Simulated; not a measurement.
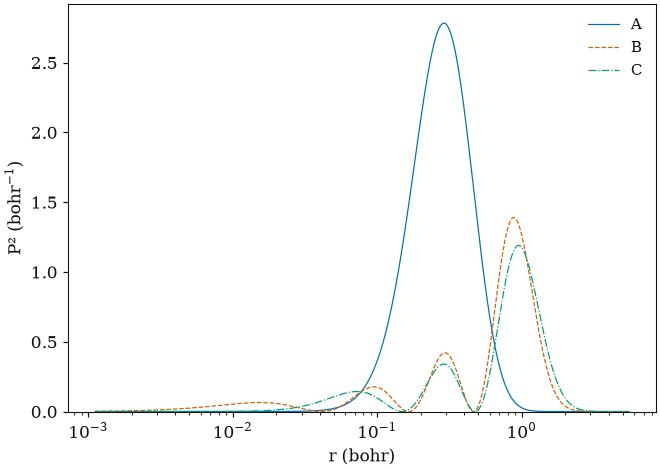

System: Rh⁺ (Z = 45, 44 electrons), configuration [Kr] 4d8 (4d3/2: 4, 4d5/2: 4). Theory: Dirac Kohn-Sham, PBE, spin-unpolarised, spherical densities, point nucleus (computed with the in-house radial solver).

The plot shows the radial probability densities P² (large components) of 4p3/2, 3d3/2 and 4s.

Q: Which curve belongs to which orbital?

Answer: A is 3d3/2; B is 4s; C is 4p3/2. 3d3/2: outer maximum at 0.290 bohr, ⟨r⟩ = 0.368 bohr, 0 nodes, eigenvalue −310.8 eV; 4s: outer maximum at 0.882 bohr, ⟨r⟩ = 0.981 bohr, 3 nodes, eigenvalue −90.1 eV; 4p3/2: outer maximum at 0.953 bohr, ⟨r⟩ = 1.09 bohr, 2 nodes, eigenvalue −56.9 eV.

Cost: the run behind this took 0.13 s of wall time on one thread (processor not recorded).
